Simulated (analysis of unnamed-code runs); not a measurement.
# Levels of H_O in a monolayer of LiHO

H on an O site (H_O) in a single layer of LiHO, cut from the Aem2 crystal, in a cell of 96 atoms before the defect (PBE). Dots mark filled levels, one electron each.

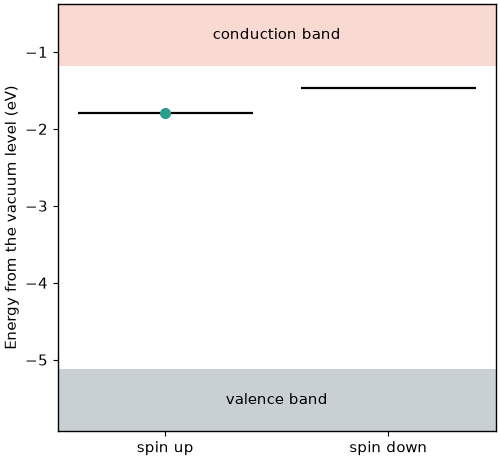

The host's gap runs from 5.12 to 1.18 eV below the vacuum, so it is 3.94 eV wide. PBE makes the gap too small as a rule. More than 0.15 eV from its edges the defect has one filled level, 3.34 eV (spin up) above the valence edge, and one empty one, 3.66 eV (spin down) above the valence edge. With a total moment of 1 μB the two spins have different levels. Only a total moment of 1 μB was run, so a state with another moment may lie lower. One more level (one empty) lies closer to the band edges and is left out, since in such a cell it can't be told from the host's. The layer was cut from the bulk crystal; whether it can stand alone isn't tested. These are one-particle levels of the neutral defect at the zone centre; they show where charge could go, not at which Fermi level the charge changes.

Unless a measurement is named, the values are calculated.

Wall times in the study that this comes from, which may hold more runs than are used here (cutoff 420 eV), all on 4 threads of Arm Neoverse V1, shared host:

| run | level | formula | atoms | k-mesh | wall time |
| --- | --- | --- | --- | --- | --- |
| cell relaxation | PBE | LiHO | 6 | 10×10×1 | 29 s |
| SCF | PBE | LiHO | 96 | 1×1×1 | 12 s |
| relaxation of atoms | PBE | LiHO | 96 | 1×1×1 | 58 s |
| SCF and bands | PBE | LiHO | 6 | 4×4×1 | 3 s |
| relaxation of atoms | PBE, spin-polarised | Li32H33O31 | 96 | 1×1×1 | 14 min |
| SCF and DOS | PBE, spin-polarised | Li32H33O31 | 96 | 1×1×1 | 3.2 min |
